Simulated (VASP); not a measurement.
# The band structure of PbO

PbO (space group P4/nmm, No. 129), with a = 3.990 Å and c = 5.010 Å. The plot shows bands taken from an LDA calculation by VASP (10 × 10 × 8 k-points). Zero is the top of the valence band.

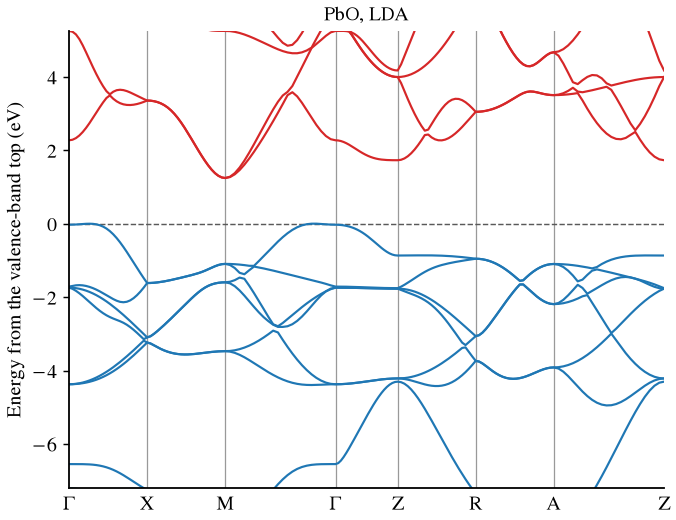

On the lines shown, the highest filled state is between Γ and M (about 17 % of the way from Γ), the lowest empty one at M. The gap between them is 1.24 eV and indirect; the smallest vertical gap is 2.17 eV, between Γ and Z (about 39 % of the way from Γ). Another maximum, between Γ and X (about 26 % of the way from Γ), lies only 1 meV lower. LDA as a rule gives too small a gap, so the measured one is probably larger. Spin–orbit coupling is left out; with Pb in the crystal it would split and shift some of these bands, gaps included.

The run (VASP, SCF and bands, LDA, PbO, 4 atoms, k-mesh 10×10×8, cutoff 520 eV) took 3.4 min on 4 MPI ranks of AMD EPYC 7R43 (Zen 3), shared host.
